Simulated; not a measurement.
# Ni_Mg (+1) in a 72-atom cell of MgH2 (P4_2/mnm)

One charge state (+1) of a substitutional impurity in MgH2 (P4_2/mnm), run in a cell of 72 host atoms with 1 Mg taken out and 1 Ni put in.

Program: an electronic-structure code. Level of theory: plane-wave PAW DFT, PBEsol; relaxation and single points of a defect supercell at fixed charge in a uniform background. Results are calculated unless marked as measured.

## (1) The starting structure

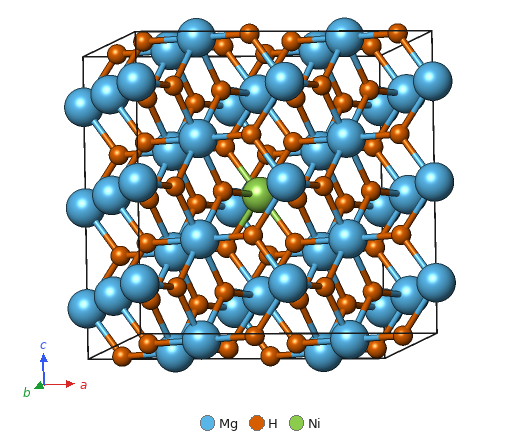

The starting structure, seen slightly off an axis (magnesium blue, hydrogen orange, nickel green). Some periodic images of atoms are drawn too.

The cell holds 72 atoms: 23 Mg, 48 H and 1 Ni. Its edges and angles: a = 8.954 Å, b = 8.954 Å, c = 9.023 Å, α = 90.0°, β = 90.0°, γ = 90.0°. It derives from MgH2 (space group P4_2/mnm). Nearest the centre at fractional (0.500, 0.500, 0.667): Ni68 at 0.00 Å, H15 at 1.93 Å, H71 at 1.93 Å, H28 at 1.95 Å, H48 at 1.95 Å, H34 at 1.95 Å, H54 at 1.95 Å, Mg62 at 3.01 Å. The cell carries charge +1.

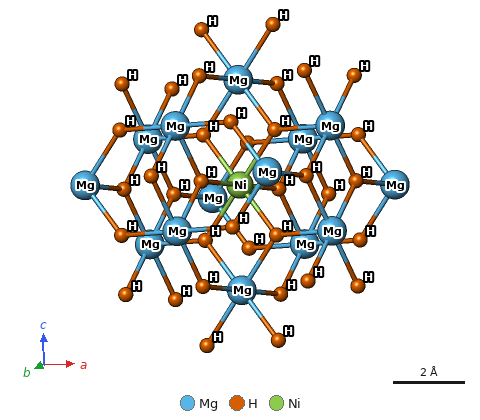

The atoms within 5 Å of the centre.

Screening for the image-charge correction: ε∞ = (4.16, 4.16, 4.21), ε0 = (11.89, 11.89, 8.50), from a response run on this crystal (DFPT, PBEsol) at that run's own cell.

The cell's shortest repeat is 9.0 Å.

The run is spin-polarised, with the moment locked to 1 μB.

## (2) Relaxing the atoms, PBEsol

Each atom starts 0.05 Å or so off its site in a random direction: a symmetric start keeps its symmetry, and would miss off-centre moves and Jahn–Teller distortions. Forces are taken at one point at (¼, ¼, ¼). The cell holds 1 electron fewer than the neutral one, with a uniform background that keeps it neutral on the whole. The electron count is odd, so at least one spin is unpaired; this run locks the moment at 1 μB.

The input, qp1_M1.relax/input.yaml:

```yaml
crystal:
  lattice:
    - [8.95437031, 0.0, 0.0]
    - [0.0, 8.95437031, 0.0]
    - [0.0, 0.0, 9.0232221]
  atoms:
    - { symbol: Mg, position: [0.25, 0.25, 0.16666667] }
    - { symbol: Mg, position: [0.0, 0.0, 0.0] }
    - { symbol: H, position: [0.34777188, 0.34777188, 0.0] }
    - { symbol: H, position: [0.40222812, 0.09777188, 0.16666667] }
    - { symbol: H, position: [0.15222812, 0.15222812, 0.0] }
    - { symbol: H, position: [0.09777188, 0.40222812, 0.16666667] }
    - { symbol: Mg, position: [0.25, 0.25, 0.5] }
    - { symbol: Mg, position: [0.0, 0.0, 0.33333333] }
    - { symbol: H, position: [0.34777188, 0.34777188, 0.33333333] }
    - { symbol: H, position: [0.40222812, 0.09777188, 0.5] }
    - { symbol: H, position: [0.15222812, 0.15222812, 0.33333333] }
    - { symbol: H, position: [0.09777188, 0.40222812, 0.5] }
    - { symbol: Mg, position: [0.25, 0.25, 0.83333333] }
    - { symbol: Mg, position: [0.0, 0.0, 0.66666667] }
    - { symbol: H, position: [0.34777188, 0.34777188, 0.66666667] }
    - { symbol: H, position: [0.40222812, 0.09777188, 0.83333333] }
    - { symbol: H, position: [0.15222812, 0.15222812, 0.66666667] }
    - { symbol: H, position: [0.09777188, 0.40222812, 0.83333333] }
    - { symbol: Mg, position: [0.25, 0.75, 0.16666667] }
    - { symbol: Mg, position: [0.0, 0.5, 0.0] }
    - { symbol: H, position: [0.34777188, 0.84777188, 0.0] }
    - { symbol: H, position: [0.40222812, 0.59777188, 0.16666667] }
    - { symbol: H, position: [0.15222812, 0.65222812, 0.0] }
    - { symbol: H, position: [0.09777188, 0.90222812, 0.16666667] }
    - { symbol: Mg, position: [0.25, 0.75, 0.5] }
    - { symbol: Mg, position: [0.0, 0.5, 0.33333333] }
    - { symbol: H, position: [0.34777188, 0.84777188, 0.33333333] }
    - { symbol: H, position: [0.40222812, 0.59777188, 0.5] }
    - { symbol: H, position: [0.15222812, 0.65222812, 0.33333333] }
    - { symbol: H, position: [0.09777188, 0.90222812, 0.5] }
    - { symbol: Mg, position: [0.25, 0.75, 0.83333333] }
    - { symbol: Mg, position: [0.0, 0.5, 0.66666667] }
    - { symbol: H, position: [0.34777188, 0.84777188, 0.66666667] }
    - { symbol: H, position: [0.40222812, 0.59777188, 0.83333333] }
    - { symbol: H, position: [0.15222812, 0.65222812, 0.66666667] }
    - { symbol: H, position: [0.09777188, 0.90222812, 0.83333333] }
    - { symbol: Mg, position: [0.75, 0.25, 0.16666667] }
    - { symbol: Mg, position: [0.5, 0.0, 0.0] }
    - { symbol: H, position: [0.84777188, 0.34777188, 0.0] }
    - { symbol: H, position: [0.90222812, 0.09777188, 0.16666667] }
    - { symbol: H, position: [0.65222812, 0.15222812, 0.0] }
    - { symbol: H, position: [0.59777188, 0.40222812, 0.16666667] }
    - { symbol: Mg, position: [0.75, 0.25, 0.5] }
    - { symbol: Mg, position: [0.5, 0.0, 0.33333333] }
    - { symbol: H, position: [0.84777188, 0.34777188, 0.33333333] }
    - { symbol: H, position: [0.90222812, 0.09777188, 0.5] }
    - { symbol: H, position: [0.65222812, 0.15222812, 0.33333333] }
    - { symbol: H, position: [0.59777188, 0.40222812, 0.5] }
    - { symbol: Mg, position: [0.75, 0.25, 0.83333333] }
    - { symbol: Mg, position: [0.5, 0.0, 0.66666667] }
    - { symbol: H, position: [0.84777188, 0.34777188, 0.66666667] }
    - { symbol: H, position: [0.90222812, 0.09777188, 0.83333333] }
    - { symbol: H, position: [0.65222812, 0.15222812, 0.66666667] }
    - { symbol: H, position: [0.59777188, 0.40222812, 0.83333333] }
    - { symbol: Mg, position: [0.75, 0.75, 0.16666667] }
    - { symbol: Mg, position: [0.5, 0.5, 0.0] }
    - { symbol: H, position: [0.84777188, 0.84777188, 0.0] }
    - { symbol: H, position: [0.90222812, 0.59777188, 0.16666667] }
    - { symbol: H, position: [0.65222812, 0.65222812, 0.0] }
    - { symbol: H, position: [0.59777188, 0.90222812, 0.16666667] }
    - { symbol: Mg, position: [0.75, 0.75, 0.5] }
    - { symbol: Mg, position: [0.5, 0.5, 0.33333333] }
    - { symbol: H, position: [0.84777188, 0.84777188, 0.33333333] }
    - { symbol: H, position: [0.90222812, 0.59777188, 0.5] }
    - { symbol: H, position: [0.65222812, 0.65222812, 0.33333333] }
    - { symbol: H, position: [0.59777188, 0.90222812, 0.5] }
    - { symbol: Mg, position: [0.75, 0.75, 0.83333333] }
    - { symbol: Ni, position: [0.5, 0.5, 0.66666667], spin: 1.0 }
    - { symbol: H, position: [0.84777188, 0.84777188, 0.66666667] }
    - { symbol: H, position: [0.90222812, 0.59777188, 0.83333333] }
    - { symbol: H, position: [0.65222812, 0.65222812, 0.66666667] }
    - { symbol: H, position: [0.59777188, 0.90222812, 0.83333333] }
  host:
    repeats: [2, 2, 3]
    atoms:
      - { symbol: Mg, position: [0.5, 0.5, 0.5] }
      - { symbol: Mg, position: [0.0, 0.0, 0.0] }
      - { symbol: H, position: [0.69554375, 0.69554375, 0.0] }
      - { symbol: H, position: [0.80445625, 0.19554375, 0.5] }
      - { symbol: H, position: [0.30445625, 0.30445625, 0.0] }
      - { symbol: H, position: [0.19554375, 0.80445625, 0.5] }
total_charge: 1
basis:
  ecutwfc: 420
  xc_grid: 2
hamiltonian:
  xc: pbesol
kpoints:
  mp_grid: { grid: [1, 1, 1], shift: [0.25, 0.25, 0.25] }
magnetization:
  spin_polarized: true
  initial_magnetization: 1
  spin_locking: { lock_magnetization: hard }
scf:
  occupations: { method: fixed }
  max_iter: 80
output:
  forces: true
  charged_corrections:
    epsilon: [4.16, 4.16, 4.21]
    static_epsilon: [11.89, 11.89, 8.5]
    defect_position: [0.5, 0.5, 0.666667]
relax:
  f_tol: 0.02
  max_steps: 80
  random_displacement: { amplitude: 0.05, seed: 9597 }
checkpoint:
  write: "../qp1_M1.relax.run"
  compress: false
  write_wavefunctions: true
  write_every: 100000
```

Run with:

```bash
$ dft run input.yaml --threads 4 --pin off --max-ram 7536MiB --backend cpu --events-out ev --progress --plain --runs-dir out
```

Numbers of over 12 decimals in the logs are rounded to 6 here.

The program printed:

```text
[... repeated set-up lines and file paths are left out, and long positions are rounded to six places ...]
Engine: dft, aarch64-unknown-linux-gnu
Pseudopotentials: kind: paw
Pseudopotential: Mg, paw, valence charge 10, recommended cutoff 420 eV (normal), Mg.paw
Pseudopotential: H, paw, valence charge 1, recommended cutoff 420 eV (normal), H.paw
Pseudopotential: Ni, paw, valence charge 18, recommended cutoff 420 eV (normal), Ni.paw
Functional definition: PBEsol
  exchange = pbesol_x
  correlation = pbesol_c
Crystal: 72 atoms, lattice volume = 723.489 Å³
Basis set: ecut = 420 eV, 14111 PW (Γ), exchange–correlation on 120×120×128 points (8 copies of the dense FFT grid, shifted against one another)
Bands: 220, of which v1, the nominal top of the filled ones, is band 148 counted from 1 (147 counted from 0)
Symmetry: 1 space group operations
k-points: 1
Non-local potential: Mg, projectors of the file, l = 0: 3, l = 1: 2, l = 2: 1
Non-local potential: H, projectors of the file, l = 0: 2, l = 1: 1
Non-local potential: Ni, projectors of the file, l = 0: 3, l = 1: 2, l = 2: 3, l = 3: 1
PAW form: soft (Blöchl's): semilocal exchange-correlation on the pseudo side does not see the compensation charge
PAW frozen core: Mg, regenerated for the run's functional, and the local potential with it (the file was generated under x = pbe(κ = 0.804, μ = 0.219515), c = pbe(β = 0.066725))
PAW frozen core: Ni, regenerated for the run's functional, and the local potential with it (the file was generated under x = pbe(κ = 0.804, μ = 0.219515), c = pbe(β = 0.066725))
PAW one-centre angular grid: Mg, 110 points (default); XC on 64 Gauss nodes
PAW one-centre angular grid: H, 110 points (default); XC on 64 Gauss nodes
PAW one-centre angular grid: Ni, 590 points (default); XC on 64 Gauss nodes
Initial density: superposition of atomic densities (chi_scale 0.1, normalization cell, long waves kept (reshape's long-wave potential 0.40 eV rms))
Starting moments: Σ|m| = 1 μB on 1 of 72 sites
Initial wavefunctions: pseudopotential atomic-orbital guess
Functional: x = pbesol(κ = 0.804, μ = 0.123457), c = pbesol(β = 0.046)
SCF iter   1: F=—  HF=-50567.727534 eV  |F-HF|=—  |Δ(HF+E_count)|=         —  Δρ=9.80e-2 (↑9.15e-2 ↓9.80e-2)  dr2=2.79e2  dr2_m=3.83e-1  M=1.000 μB ∫|m|=1.628 μB  β_m=0.30  ethr=3.10e-3  ⟨swp⟩=4.5  Hψ=1230  notcnv=0  defer=136
preconditioner: auto → Resta (q_TF=auto, 2.349 Å⁻¹)  ε∞=2.7  [insulator: Δε(μ)=0.089 eV  Ē_g=10.642 eV  n_scr=170 (ndim 8)  ℏωp=14.0 eV  f_vac=0.000  ε∞_Penn≈2.7]
spin=Collinear: Resta preconditioning applied to the charge; magnetization (m = ρ↑ − ρ↓) channel mixes plain (no charge-response kernel on spin).
SCF iter   2: F=—  HF=-50586.083151 eV  |F-HF|=—  |Δ(HF+E_count)|=    1.84e1  Δρ=9.90e-2 (↑6.60e-2 ↓9.90e-2)  dr2=1.59e2  dr2_m=2.13e0  M=1.000 μB ∫|m|=1.011 μB  β_m=0.24  ethr=3.10e-3  ⟨swp⟩=3.5  Hψ=877  notcnv=0  defer=141
SCF iter   3: F=—  HF=-50555.632616 eV  |F-HF|=—  |Δ(HF+E_count)|=    3.05e1  Δρ=5.91e-2 (↑3.76e-2 ↓5.91e-2)  dr2=5.63e1  dr2_m=1.10e0  M=1.000 μB ∫|m|=1.031 μB  β_m=0.27  ethr=3.10e-3  ⟨swp⟩=4.0  Hψ=872  notcnv=0  defer=139
SCF iter   4: F=—  HF=-50549.238279 eV  |F-HF|=—  |Δ(HF+E_count)|=    6.39e0  Δρ=2.47e-2 (↑2.30e-2 ↓2.47e-2)  dr2=1.36e1  dr2_m=2.63e-1  M=1.000 μB ∫|m|=1.218 μB  β_m=0.48  ethr=3.10e-3  ⟨swp⟩=3.0  Hψ=775  notcnv=0  defer=140
SCF iter   5: F=—  HF=-50550.713829 eV  |F-HF|=—  |Δ(HF+E_count)|=    1.48e0  Δρ=4.70e-2 (↑4.66e-2 ↓4.70e-2)  dr2=5.41e1  dr2_m=1.09e0  M=1.000 μB ∫|m|=1.220 μB  β_m=0.44  ethr=3.10e-3  ⟨swp⟩=4.0  Hψ=720  notcnv=0  defer=138  recentre
SCF iter   6: F=—  HF=-50548.657008 eV  |F-HF|=—  |Δ(HF+E_count)|=    2.06e0  Δρ=3.88e-2 (↑3.09e-2 ↓3.88e-2)  dr2=3.15e1  dr2_m=3.75e-1  M=1.000 μB ∫|m|=1.268 μB  β_m=0.41  ethr=3.10e-3  ⟨swp⟩=2.0  Hψ=464  notcnv=0  defer=137
SCF iter   7: F=—  HF=-50546.679596 eV  |F-HF|=—  |Δ(HF+E_count)|=    1.98e0  Δρ=2.31e-2 (↑1.45e-2 ↓2.31e-2)  dr2=8.87e0  dr2_m=2.31e-1  M=1.000 μB ∫|m|=1.288 μB  β_m=0.50  ethr=3.10e-3  ⟨swp⟩=2.0  Hψ=468  notcnv=0  defer=135
SCF iter   8: F=—  HF=-50546.051812 eV  |F-HF|=—  |Δ(HF+E_count)|=   6.28e-1  Δρ=4.25e-3 (↑2.36e-3 ↓4.25e-3)  dr2=6.00e-2  dr2_m=5.22e-2  M=1.000 μB ∫|m|=1.300 μB  β_m=0.75  ethr=3.01e-3  ⟨swp⟩=2.0  Hψ=487  notcnv=0  defer=135
SCF iter   9: F=—  HF=-50546.079818 eV  |F-HF|=—  |Δ(HF+E_count)|=   2.80e-2  Δρ=4.12e-3 (↑3.22e-3 ↓4.12e-3)  dr2=2.10e-1  dr2_m=1.98e-2  M=1.000 μB ∫|m|=1.329 μB  β_m=0.75  ethr=2.03e-5  ⟨swp⟩=3.0  Hψ=610  notcnv=0  defer=141
SCF iter  10: F=—  HF=-50546.074744 eV  |F-HF|=—  |Δ(HF+E_count)|=   5.07e-3  Δρ=3.01e-3 (↑2.37e-3 ↓3.01e-3)  dr2=1.25e-1  dr2_m=9.90e-3  M=1.000 μB ∫|m|=1.340 μB  β_m=0.68  ethr=2.03e-5  ⟨swp⟩=2.5  Hψ=334  notcnv=0  defer=141
SCF iter  11: F=—  HF=-50546.066201 eV  |F-HF|=—  |Δ(HF+E_count)|=   8.54e-3  Δρ=1.02e-3 (↑1.02e-3 ↓4.77e-4)  dr2=2.00e-3  dr2_m=2.09e-3  M=1.000 μB ∫|m|=1.354 μB  β_m=0.68  ethr=2.03e-5  ⟨swp⟩=2.5  Hψ=381  notcnv=0  defer=141
SCF iter  12: F=—  HF=-50546.066364 eV  |F-HF|=—  |Δ(HF+E_count)|=   1.63e-4  Δρ=7.71e-4 (↑7.71e-4 ↓5.82e-4)  dr2=3.72e-3  dr2_m=1.20e-3  M=1.000 μB ∫|m|=1.360 μB  β_m=0.68  ethr=6.78e-7  ⟨swp⟩=2.0  Hψ=615  notcnv=0  defer=138
[...]
relax step   6: F+E_penalty+E_count = -50548.63747428 eV  Δ(F+E_penalty+E_count) = -2.768e-2 eV  max|allowed force component| = 6.691e-2 eV/Å  Δτ_max = 0.0438 Å  (9 SCF iters, accepted)
relax step   7: F+E_penalty+E_count = -50548.61548750 eV  Δ(F+E_penalty+E_count) = +2.199e-2 eV  max|allowed force component| = 1.825e-1 eV/Å  Δτ_max = 0.1000 Å  (8 SCF iters, dr2 threshold 7.03e-7 eV, rejected (line search))
relax step   8: F+E_penalty+E_count = -50548.64584009 eV  Δ(F+E_penalty+E_count) = -8.366e-3 eV  max|allowed force component| = 7.083e-2 eV/Å  Δτ_max = 0.0500 Å  (8 SCF iters, accepted)
relax step   9: F+E_penalty+E_count = -50548.63184610 eV  Δ(F+E_penalty+E_count) = +1.399e-2 eV  max|allowed force component| = 2.255e-1 eV/Å  Δτ_max = 0.0499 Å  (7 SCF iters, dr2 threshold 1.49e-6 eV, rejected (line search))
[...]
relax step  10: F+E_penalty+E_count = -50548.64885783 eV  Δ(F+E_penalty+E_count) = -3.018e-3 eV  max|allowed force component| = 1.494e-2 eV/Å  Δτ_max = 0.0155 Å  (7 SCF iters, accepted)
NSCF: frozen V_eff on 1 k-points
the band table was solved once a step of the walk had ended and its energy, with any forces and stress, was formed, with the checks that follow a solve (2103 applications of the Hamiltonian). They found nothing against the state; [...]
SCF converged after 7 iterations
Stability checked in part: among states of this total moment the steps that led to this state did not find it unstable. No probe was made; neither looks for a lower state of another moment (fixed_total_moment; see scf.lower_state_search)
Magnetization: 1.0000 μB (148.0000 up, 147.0000 down)
Absolute magnetization: 1.1167 μB (∫|ρ↑−ρ↓|, with the PAW one-centre terms)
Spin contamination: 0.0035 ħ² per cell (⟨S²⟩ above its minimum at these occupations)
Per-site moments (μB) at R_I (Å): [(1.569340426307043e-5, 0.795239), (9.044488141052977e-5, 0.798844), (-0.00033226, 0.782797), [... 69 left out ...]
Free energy (F): -50548.648858 eV
Harris-Foulkes:  -50548.648858 eV  (|F-HF|=1.78e-9)
Internal energy: -50548.648858 eV  (E = F + TS)
E sigma→0 (E₀):  -50548.648858 eV
Fermi energy:    3.693591 (↑ 3.693591, ↓ 1.973989) eV
--- Per-component energies (eV) ---
  E_band       = -9128.183716
  E_kinetic    = 2672.602460
  E_local      = -45170.644544  (includes V_loc(G=0)·N_el)
  E_nonlocal   = 2898.243814
  E_hartree    = 16569.609933
  E_xc         = -1165.909368
  E_vxc        = -1514.804092  (∫ρ·V_xc dr)
  E_paw        = -8077.142730  (= ΣΔE_a)
  E_vpaw       = -1152.729401  (= ΣTr[D̂ρ^β])
  E_aug_tail   = -0.059142  (compensation charges beyond the density's cutoff)
  E_ewald      = -18276.900401
  E_core_change = 1.551121  (= ΣΔE_core)
  E_smearing   = -0.000000  (= −TS)
  E_closure    = -0.000000  (closes the sum)
  E_deformation_potential = 10.218182  (in the stress; not in F)
  Σ components = -50548.648858   (vs F -50548.648858, Δ=0.00e0)
--- Forces (eV/Å), atoms counted from 1 ---
  atom   1  Mg    -0.00178118    -0.00050845     0.00152393
  atom   2  Mg    -0.00014124    -0.00022214    -0.00356559
  [... 12 atoms left out ...]
  atom  15  H      0.00695755     0.00759928     0.00070972
  [... 12 atoms left out ...]
  atom  28  H     -0.00858859     0.00806572    -0.00596195
  [... 5 atoms left out ...]
  atom  34  H     -0.00636311     0.00632592     0.00061092
  [... 13 atoms left out ...]
  atom  48  H      0.00338517    -0.00209256    -0.00150421
  [... 4 atoms left out ...]
  atom  53  H     -0.00071981     0.00230382     0.00345981
  atom  54  H      0.00591133    -0.00727807     0.00668248
  [... 1 atom left out ...]
  atom  56  Mg    -0.00258090     0.00122925     0.00633842
  [... 5 atoms left out ...]
  atom  62  Mg     0.00368368    -0.00271371     0.00438383
  [... 5 atoms left out ...]
  atom  68  Ni     0.00599567    -0.00518435    -0.00475499
  [... 2 atoms left out ...]
  atom  71  H     -0.00697339    -0.00724392     0.00147800
  [... 1 atom left out ...]
  max |Σ_I F_I| component: 2.47e-5 eV/Å
--- Charged-cell corrections in eV (Makov–Payne, q = +1.000 e, ε = [11.890, 11.890, 8.500]) ---
  F (periodic)     = -50548.648858  (uncorrected; the corrections below are reported, never added to it)
  E_corr1          = +0.211756  (monopole, q²α_M/2ε̄L, of the cell on which ε is isotropic)
  F Makov-Payne    = -50548.437102  (F + E_corr1; no measured alignment; for a localised charge, not one spread in a band: unchecked)
  no potential alignment in this run, which stands beside a crystal: run the host's input off dft write-host-input, and read the two finished runs by dft place-levels (neither reads a slab, a wire or a sheet, whose cell leaves a vacuum)
--- Band table (eV) ---
  k-point 0 ↑: bands = ["-100.4149", "-71.4666", "-71.4656", "-71.3478", [... 212 left out ...] "13.0307", "13.0509", "13.0811", "13.1295"]
  k-point 0 ↓: bands = ["-99.8057", "-71.4621", "-71.4610", "-71.3470", [... 212 left out ...] "13.0508", "13.0707", "13.1022", "13.1559"]
--- Relaxed structure (10 steps of the walk, 7 accepted, 0 SCFs on fresh bases) ---
  F+E_penalty+E_count = -50548.64885783 eV   max|allowed force component| = 1.494e-2 eV/Å
  atoms:
    - { symbol: Mg, position: [0.250504, 0.250079, 0.166544] }
    - { symbol: Mg, position: [0.002796, -0.003635, 0.000948] }
    [... 12 atoms left out ...]
    - { symbol: H, position: [0.376644, 0.378043, 0.666347] }
    [... 12 atoms left out ...]
    - { symbol: H, position: [0.413798, 0.587194, 0.545646] }
    [... 5 atoms left out ...]
    - { symbol: H, position: [0.409930, 0.589712, 0.803469] }
    [... 13 atoms left out ...]
    - { symbol: H, position: [0.589554, 0.408991, 0.530013] }
    [... 4 atoms left out ...]
    - { symbol: H, position: [0.659430, 0.142443, 0.666937] }
    - { symbol: H, position: [0.585898, 0.411599, 0.787697] }
    [... 1 atom left out ...]
    - { symbol: Mg, position: [0.493627, 0.505654, -0.006132] }
    [... 5 atoms left out ...]
    - { symbol: Mg, position: [0.505973, 0.493005, 0.339163] }
    [... 5 atoms left out ...]
    - { symbol: Ni, position: [0.499721, 0.499430, 0.666751] }
    [... 2 atoms left out ...]
    - { symbol: H, position: [0.622788, 0.620815, 0.667068] }
    [... 1 atom left out ...]
```

Elapsed: 3.8 min, on 4 threads of Arm Neoverse N1, shared host; peak memory 1.9 GiB; 15 min of CPU time.

Step by step:

| step | energy less that of the first step (eV) | largest force component (eV/Å) |
| --- | --- | --- |
| 1 | 0.0000 | 1.4157 |
| 2 | -1.7848 | 0.9777 |
| 3 | -2.4618 | 0.3099 |
| 4 | -2.5436 | 0.1228 |
| 5 | -2.4989 | 0.3268 |
| 6 | -2.5713 | 0.0669 |
| 7 | -2.5493 | 0.1825 |
| 8 | -2.5796 | 0.0708 |
| 9 | -2.5656 | 0.2255 |
| 10 | -2.5826 | 0.0149 |

Relaxation steps 5, 7, 9 were tried and not accepted.

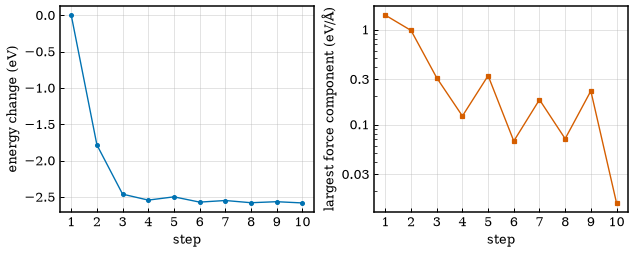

Energy and largest force along the relaxation.

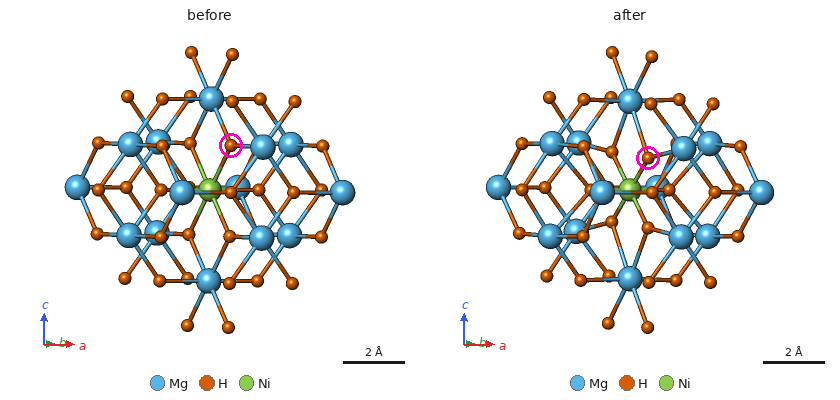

Before and after: the atoms that start within 5 Å of the centre. H54, which moves most, is ringed if it is among them.

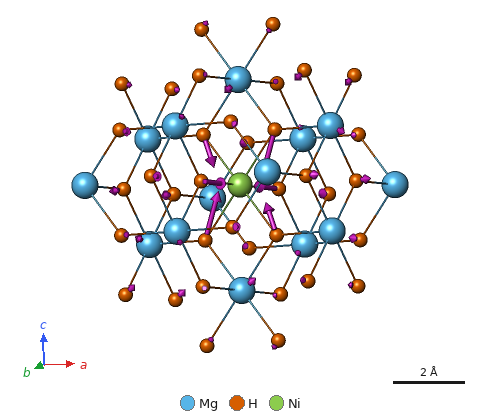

Displacements in the relaxation from the typed sites near the centre, exaggerated, the mean shift taken out; the longest in the cell stands for 0.43 Å.

The atoms that moved most (Å, from the sites as typed, ahead of the random displacement, the mean shift of all atoms taken out):

```csv
atom,dx,dy,dz,length
H54,-0.104,0.090,-0.412,0.435
H28,0.105,-0.089,0.411,0.434
H15,0.260,0.277,-0.003,0.380
H71,-0.262,-0.275,0.003,0.380
H48,-0.072,0.066,0.270,0.287
H34,0.071,-0.066,-0.270,0.287
H69,-0.081,-0.077,-0.001,0.112
H17,0.080,0.077,0.002,0.111
```

The largest force component ends at 0.0149 eV/Å, within the tolerance of 0.02 eV/Å. The energy fell by 2.58 eV, counted from the randomly displaced start.

Neighbours of Ni68 at the end:

```
atom  distance (Å)
 H71         1.548
 H15         1.548
 H28         1.550
 H54         1.551
 H34         1.680
 H48         1.681
Mg56         2.953
Mg62         2.957
```

(Part 1 of 2 ends here.)

[Logs are printed without paths, hosts, clocks, repeated set-up lines and the standing remarks that a program may print on its own settings, such as how far it seeks lower states.]

[Hosts, paths, dates, database ids (printed as entryN), source tags and the programs' standing remarks are cut or masked in the printed files.]

[A defect's name tells the site on which it was built; relaxed atoms can leave that site.]

[For some hosts the program warned that the k-mesh of the response run may be too coarse for force constants and the static dielectric constant; such warnings are not shown here.]
